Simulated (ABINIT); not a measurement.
# BN (P6_3/mmc): G0W0 in ABINIT against the bands in the screening, part 2 of 2

Aim: move the bands in the screening of a G0W0 run on BN (P6_3/mmc) over a wide range.

ABINIT 10.8.3; PBE and many-body steps on it, plane waves. Known limits of the many-body steps: not at the basis limit; coarse k mesh.

So far. Step 2 (Screening, 3×3×2 mesh, 16 bands, screening to 106.1 eV): Local fields lower ε∞ by 5 %. On a Γ-centred mesh this coarse the value itself is usually too large, while a short band sum pulls it down. Step 3 (16 bands): The gap on the mesh goes from 4.69 eV to 6.24 eV, a correction of +1.56 eV.

The database entry behind the starting cell differs from later determinations by our own check (about 0.3 % short, minor phase), so it need not match the best structure at ambient conditions.

### Step 5. 22 bands

This step: G0W0 on PBE, plane waves, norm-conserving pseudopotentials.

run.abi

```
acell 3*1.0 Angstrom
rprim 
  2.498240000029 -0.000000000007 0.000000000000
  -1.249120000009 2.163539304779 0.000000000000
  0.000000000000 0.000000000000 6.635700000000
ntypat 2
znucl 5 7
natom 4
typat 1 1 2 2
xred 
  0.333333333333 0.666666666667 0.250000000000
  0.666666666667 0.333333333333 0.750000000000
  0.333333333333 0.666666666667 0.750000000000
  0.666666666667 0.333333333333 0.250000000000
pp_dirpath "pseudos"
pseudos "B.upf, N.upf"
ecut 36
ngkpt 3 3 2
nshiftk 1
shiftk 0 0 0
kptopt 1
chksymbreak 0
istwfk *1
occopt 1
irdwfk 1
optdriver 4
nband 22
gwcalctyp 0
ecutsigx 36
symsigma 1
nkptgw 2
kptgw 
  0.3333333333 0.3333333333 0.5000000000
  0.0000000000 0.0000000000 0.0000000000
bdgw 
  7 10
  7 10
ecuteps 3.9
irdscr 1
ppmodel 1
indata_prefix "in"
outdata_prefix "out"
tmpdata_prefix "tmp"
```

Launch:

```console
OMP_NUM_THREADS=1 mpirun -n 4 abinit run.abi > log
```

The program printed:

```text
.Version 10.8.3 of ABINIT. v10.8.2 released Aug 2026.

 Symmetries : space group P6_3/m m c (#194); Bravais hP (primitive hexag.)
[... echo of the input left out ...]
== DATASET  1 ==================================================================
-   mpi_nproc: 4, omp_nthreads: 1 (-1 if OMP is not activated)

--- !DatasetInfo
iteration_state: {dtset: 1, }
dimensions: {natom: 4, nkpt: 6, mband: 22, nsppol: 1, nspinor: 1, nspden: 1, mpw: 2505, }
cutoff_energies: {ecut:  36.0, pawecutdg:  -1.0, }
electrons: {nelect:   1.60000000E+01, charge:   0.00000000E+00, occopt:   1.00000000E+00, tsmear:   1.00000000E-02, }

 SIGMA: Calculation of the GW corrections

 Based on a program developped by R.W. Godby, V. Olevano, G. Onida, and L. Reining.
 Incorporated in ABINIT by V. Olevano, G.-M. Rignanese, and M. Torrent.
.Using double precision arithmetic ; gwpc =  8

[... cell and pseudopotentials left out ...]
--------------------------------------------------------------------------------

 ==== K-mesh for the wavefunctions ====
 Number of points in the irreducible wedge :     6
[... list of points left out ...]
 Together with 24 symmetry operations and time-reversal symmetry
 yields    18 points in the full Brillouin Zone.

 ==== Q-mesh for screening function ====
 Number of points in the irreducible wedge :     6
[... list of points left out ...]
 Together with 24 symmetry operations and time-reversal symmetry
 yields    18 points in the full Brillouin Zone.

 vcoul_init : cutoff-mode = AUXILIARY_FUNCTION
 q-points for optical limit:   1
     1)      0.000010    0.000020    0.000030
 setmesh: FFT mesh size selected  =    24x   24x   72
          total number of points  =        41472

 Number of electrons calculated from density =   16.0000; Expected =   16.0000
[...]
number of omega for Sigma on real axis              0
 max omega for Sigma on real axis  [eV]           0.00
 zcut for avoiding poles [eV]                     0.10

 EPSILON^-1 parameters (SCR file):
 dimension of the eps^-1 matrix on file             83
 dimension of the eps^-1 matrix used                83
 number of plane-waves for wavefunctions          2481
 number of bands                                    22
 number of q-points in IBZ                           6
 number of frequencies                               2
 number of real frequencies                          1
 number of imag frequencies                          1

 matrix elements of self-energy operator (all in [eV])

 Perturbative Calculation

--- !SelfEnergy_ee
iteration_state: {dtset: 1, }
kpoint     : [   0.333,    0.333,    0.500, ]
spin       : 1
KS_gap     :    4.686
QP_gap     :    6.371
Delta_QP_KS:    1.685
data: !SigmaeeData |
     Band     E0 <VxcDFT>   SigX SigC(E0)      Z dSigC/dE  Sig(E)    E-E0       E
        7   2.846 -16.653 -19.445   3.239   0.819  -0.221 -16.287   0.366   3.213
        8   2.846 -16.653 -19.445   3.239   0.819  -0.221 -16.287   0.366   3.213
        9   7.533 -10.898  -5.334  -3.139   0.846  -0.182  -8.846   2.051   9.584
[...]
--- !SelfEnergy_ee
iteration_state: {dtset: 1, }
kpoint     : [   0.000,    0.000,    0.000, ]
spin       : 1
KS_gap     :    6.597
QP_gap     :    7.520
Delta_QP_KS:    0.923
data: !SigmaeeData |
     Band     E0 <VxcDFT>   SigX SigC(E0)      Z dSigC/dE  Sig(E)    E-E0       E
[...]
9   8.146  -8.633  -4.490  -2.893   0.868  -0.152  -7.547   1.085   9.231
       10  13.178 -13.714  -7.123  -3.493   0.817  -0.224 -11.183   2.531  15.709

== END DATASET(S) ==============================================================
================================================================================

 -outvars: echo values of variables after computation  --------
           etotal      0.0000000000E+00
            nband          22
             nkpt           6
          spgroup         194
 [... the other variables as echoed above ...]

 Calculation completed.
```

It took 2.1 s on 4 MPI ranks of Arm Neoverse V2, shared host; peak memory 0.1 GiB.

Numbers from this step:

```yaml
g0w0_gap_on_the_points_computed: 6.018 eV
starting_gap_on_the_mesh: 4.686 eV
k_of_the_valence_top: 0.3333, 0.3333, 0.5
k_of_the_conduction_bottom: 0, 0, 0
z_at_the_valence_top: 0.819
z_at_the_conduction_bottom: 0.868
least_direct_g0w0_gap_on_the_computed_points: 6.371 eV
```

Against the run before, the gap moves by −0.226 eV.

### Step 6. Screening, 3×3×2 mesh, 42 bands, screening to 106.1 eV

This step: RPA screening on PBE, plane waves, norm-conserving pseudopotentials.

Edit run.abi of step 5 so:

```diff
@@ -25,17 +25,8 @@
 irdwfk 1
-optdriver 4
-nband 22
-gwcalctyp 0
-ecutsigx 36
-symsigma 1
-nkptgw 2
-kptgw 
-  0.3333333333 0.3333333333 0.5000000000
-  0.0000000000 0.0000000000 0.0000000000
-bdgw 
-  7 10
-  7 10
+optdriver 3
+nband 42
 ecuteps 3.9
-irdscr 1
-ppmodel 1
+inclvkb 2
+awtr 1
+symchi 1
 indata_prefix "in"
```

The program printed:

```text
.Version 10.8.3 of ABINIT. v10.8.2 released Aug 2026.

 Symmetries : space group P6_3/m m c (#194); Bravais hP (primitive hexag.)
[... echo of the input left out ...]
== DATASET  1 ==================================================================
-   mpi_nproc: 4, omp_nthreads: 1 (-1 if OMP is not activated)

--- !DatasetInfo
iteration_state: {dtset: 1, }
dimensions: {natom: 4, nkpt: 6, mband: 42, nsppol: 1, nspinor: 1, nspden: 1, mpw: 2505, }
cutoff_energies: {ecut:  36.0, pawecutdg:  -1.0, }
[...]
--------------------------------------------------------------------------------
[... chi0 elements left out ...]
 For q-point:  0.000010 0.000020 0.000030
  dielectric constant =   4.7743
  dielectric constant without local fields =   5.0795

  Average fulfillment of the sum rule on Im[epsilon] for q-point    1 :     63.22  [%]
[... wings left out ...]
  q-point number  2        q = ( 0.333333, 0.000000, 0.000000) [r.l.u.]
--------------------------------------------------------------------------------
[... chi0 elements left out ...]
  Average fulfillment of the sum rule on Im[epsilon] for q-point    2 :     67.14  [%]

 [... 4 further q-points ...]
```

Run time: 2.8 s. Hardware: 4 MPI ranks; peak memory 0.1 GiB.

Numbers from this step:

```
ε∞ with local fields, on this mesh, along the program's q direction : 4.774
the same without local fields                                       : 5.080
plasma frequency                                                    : 24.80 eV
plane waves in the screening matrix                                 : 83
```

### Step 7. 42 bands

This step: G0W0 on PBE, plane waves, norm-conserving pseudopotentials.

Edit run.abi of step 6 so:

```diff
@@ -25,8 +25,17 @@
 irdwfk 1
-optdriver 3
-nband 42
+optdriver 4
+nband 22
+gwcalctyp 0
+ecutsigx 36
+symsigma 1
+nkptgw 2
+kptgw 
+  0.3333333333 0.3333333333 0.5000000000
+  0.0000000000 0.0000000000 0.0000000000
+bdgw 
+  7 10
+  7 10
 ecuteps 3.9
-inclvkb 2
-awtr 1
-symchi 1
+irdscr 1
+ppmodel 1
 indata_prefix "in"
```

The program printed:

```text
.Version 10.8.3 of ABINIT. v10.8.2 released Aug 2026.

 Symmetries : space group P6_3/m m c (#194); Bravais hP (primitive hexag.)
[... echo of the input left out ...]
== DATASET  1 ==================================================================
-   mpi_nproc: 4, omp_nthreads: 1 (-1 if OMP is not activated)

--- !DatasetInfo
iteration_state: {dtset: 1, }
dimensions: {natom: 4, nkpt: 6, mband: 22, nsppol: 1, nspinor: 1, nspden: 1, mpw: 2505, }
cutoff_energies: {ecut:  36.0, pawecutdg:  -1.0, }
[...]
Band     E0 <VxcDFT>   SigX SigC(E0)      Z dSigC/dE  Sig(E)    E-E0       E
[...]
9   8.146  -8.633  -4.490  -3.019   0.869  -0.150  -7.655   0.977   9.123
       10  13.178 -13.714  -7.123  -3.537   0.821  -0.218 -11.206   2.508  15.686

== END DATASET(S) ==============================================================
================================================================================

 -outvars: echo values of variables after computation  --------
           etotal      0.0000000000E+00
            nband          22
             nkpt           6
          spgroup         194
 [... the other variables as echoed above ...]

 Calculation completed.
```

The job ended after 2.1 s (4 MPI ranks; peak memory 0.1 GiB; 8.1 s of CPU time).

Numbers from this step:

```yaml
g0w0_gap_on_the_points_computed: 5.864 eV
starting_gap_on_the_mesh: 4.686 eV
k_of_the_valence_top: 0.3333, 0.3333, 0.5
k_of_the_conduction_bottom: 0, 0, 0
least_direct_g0w0_gap_on_the_computed_points: 6.234 eV
```

Against the run before, the gap moves by −0.154 eV.

### Step 8. Side by side

Times are wall times on 4 MPI ranks of Arm Neoverse V2, shared host, good to a factor of about two. A run's time includes the screening step that it read.

```csv
run,mesh,bands,screening cutoff (eV),DFT gap (eV),gap on the mesh (eV),direct (eV),ε∞ used,time
16 bands,3×3×2,22,106.1,4.686,6.244,6.597,4.64,4.2 s
22 bands,3×3×2,22,106.1,4.686,6.018,6.371,4.75,4.5 s
42 bands,3×3×2,22,106.1,4.686,5.864,6.234,4.77,4.9 s
```

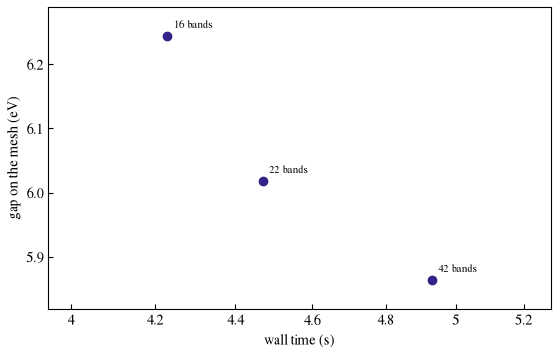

Result against wall time.

### Step 9. Results

| Item | Value |
| --- | --- |
| 16 bands | 6.244 eV |
| 22 bands | 6.018 eV |
| 42 bands | 5.864 eV |
| known limits | not at the basis limit; coarse k mesh |

What this shows: The setting moved: bands in the screening. From 16 bands to 42 bands the gap moves by −0.38 eV. The last step still moves it by −0.154 eV. Bands and screening cutoff are coupled, so a series along one setting does not show full convergence. Bands and cutoff are finite, so the gap is not at the basis limit. The miss can reach some tenths of an eV and take either sign; the mesh is an error of its own. In the G0W0 runs levels were corrected at 2 k points alone, so a gap called «on the mesh» is the least over those, and an edge elsewhere would be missed. A denser mesh or path gives a starting gap of 4.44 eV: the GW mesh misses a band edge, so its gaps are not the fundamental one. The 3×3×2 mesh is coarse for this cell, which bears on the long-range parts of exchange and screening.

[Paths, hosts, dates, memory and timing lines, banners, echoed tables and standing remarks are left out of the program output.]

[Logs are printed without paths, hosts, clocks, repeated set-up lines and the standing remarks that a program may print on its own settings, such as how far it seeks lower states.]

[Runs of the session that timed out or met a known fault of the program may be left out.]

[Hosts, paths, dates, database ids (printed as entryN), source tags and the programs' standing remarks are cut or masked in the printed files.]

[G0W0 gaps are taken among the corrected bands and points alone; a level outside them can change the order at an edge.]

[Where the unnamed code stands beside ABINIT at settings called matched, ABINIT's density can come from a denser mesh and the files from another edition; pairs whose starting gaps differed by over 0.03 eV were left out, so agreement reads better than it is.]
